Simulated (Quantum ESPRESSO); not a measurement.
# Neighbours in K₂TaCl₆, shell by shell

K₂TaCl₆ (space group Fm3̄m, No. 225), with a = 9.563 Å. This is the relaxed structure, by PBEsol with D3(BJ) dispersion in Quantum ESPRESSO.

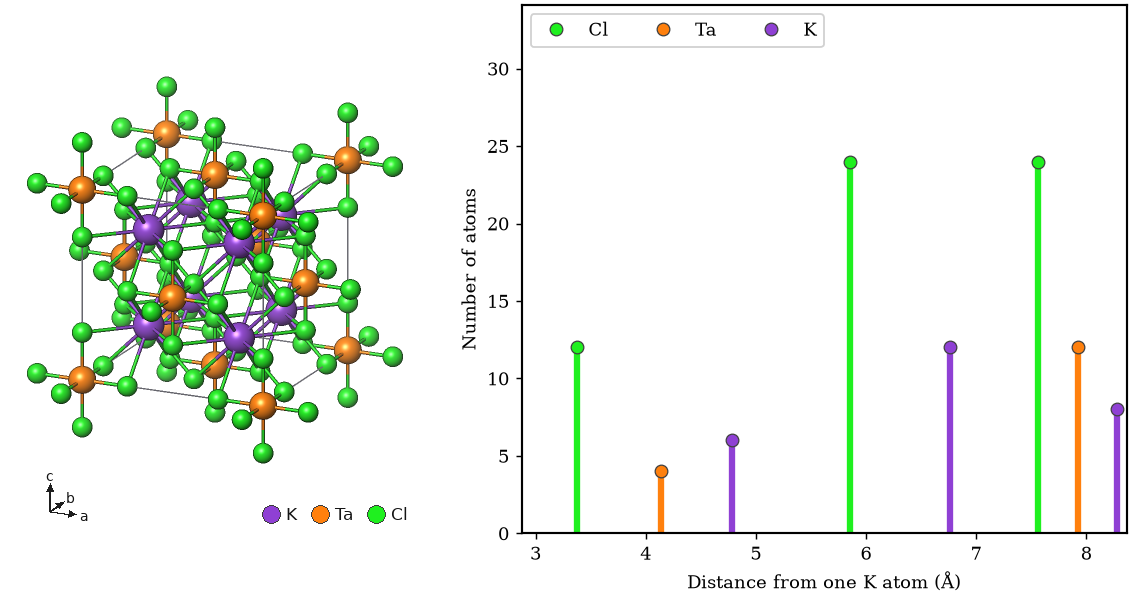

Counting outward from one K, the atoms come in shells: 12 Cl at 3.38 Å, 4 Ta at 4.14 Å, 6 K at 4.78 Å and 24 Cl at 5.86 Å. These are the distances at which a pair distribution function of the crystal peaks. The nearest other K atoms lie 4.78 Å away, 1.41 times as far as the first shell.

```
distance (Å)  element  atoms
       3.381       Cl     12
       4.141       Ta      4
       4.782        K      6
       5.856       Cl     24
       6.762        K     12
       7.560       Cl     24
       7.929       Ta     12
       8.282        K      8
```

Cost of the run (Quantum ESPRESSO's pw.x, cell relaxation, PBEsol+D3(BJ), K2TaCl6, 9 atoms, k-mesh 4×4×4, cutoff 612.3 eV): 4.6 min of wall time on 8 MPI ranks of Arm Neoverse V1, shared host.

[This study's Quantum ESPRESSO runs used version 7.5.]
